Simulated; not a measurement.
# Bands of AgCl along high-symmetry lines

AgCl in the cubic space group Fm3̄m; a = 5.545 Å. These bands were taken from a PBE calculation by the program (a plane-wave cutoff of 420 eV and 8 × 8 × 8 k-points). Dots are the computed points. Zero is the top of the valence band.

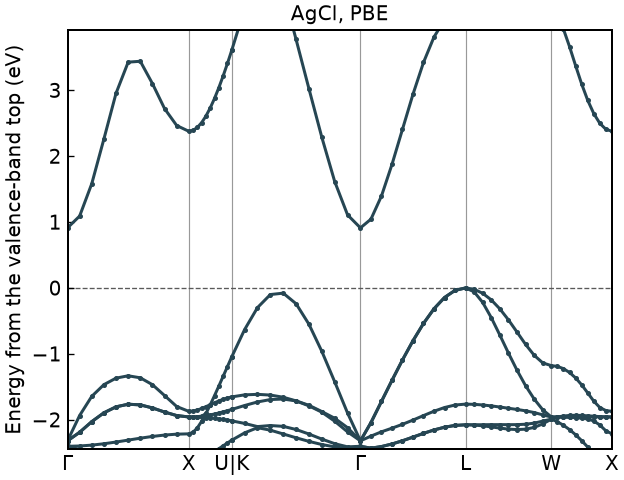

On the lines shown, the highest filled state is at L, the lowest empty one at Γ. The gap between them is 0.91 eV and indirect; the smallest vertical gap is 3.01 eV, between Γ and K (about 10 % of the way from Γ). Gaps from PBE tend to fall short of measured ones, often by a third or more. The run leaves out spin–orbit coupling, which splits some of these bands by up to a few tenths of an eV.

| point | highest filled (eV) | lowest empty (eV) | difference (eV) |
| --- | --- | --- | --- |
| Γ | −2.32 | 0.91 | 3.23 |
| X | −1.87 | 2.38 | 4.25 |
| U | −1.05 | 3.61 | 4.65 |
| K | −1.05 | 3.61 | 4.65 |
| L | 0.00 | 4.23 | 4.23 |
| W | −1.18 | 4.19 | 5.37 |

Some of these levels lie outside the frame of the plot.

The run (SCF and bands, PBE, AgCl, 2 atoms, k-mesh 8×8×8, cutoff 420 eV) took 10 s on 1 × NVIDIA H100 80GB HBM3 (shared by up to 6 runs) with 3 threads of AMD EPYC 7R13 (Zen 3), shared host.
